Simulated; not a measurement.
# How the atoms sit in Mg₂Te₃O₈

Mg₂Te₃O₈, monoclinic, space group C2/c (No. 15), a = 12.644 Å, b = 5.231 Å, c = 11.616 Å and β = 98.5°. Cell and atoms were relaxed with r²SCAN.

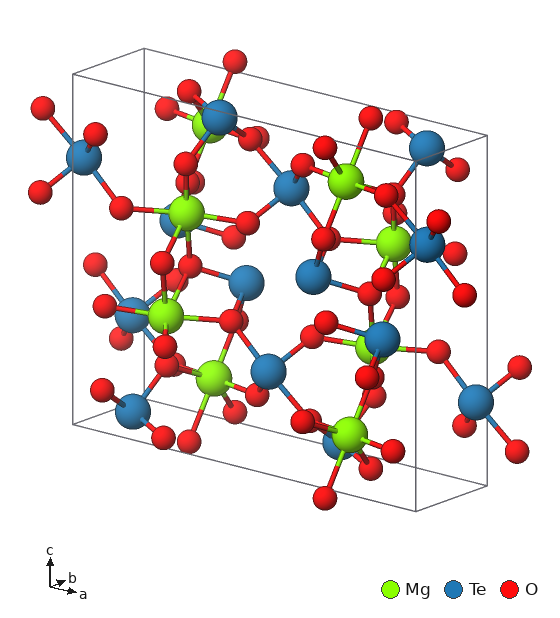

Thin lines mark the conventional cell. Atoms beyond the cell are drawn where they complete the neighbours of those inside.

Around each Mg lie six O, 2.03–2.26 Å away. Of the 12 Te atoms in the cell, 4 have four O neighbours, two at 1.87 Å and two at 2.10 Å. The other 8 have three O neighbours, 1.88–1.96 Å away. The bonds link all atoms into one three-dimensional net.

The conventional cell holds 4 formula units in 759.8 Å³, which makes a density of 4.89 g/cm³. The run says nothing on whether this crystal structure is the stable one.

Cost of the run (cell relaxation, r2SCAN, Mg2Te3O8, 26 atoms, k-mesh 6×6×3, cutoff 500 eV): 6.5 min of wall time on 4 threads of Arm Neoverse V1, shared host.
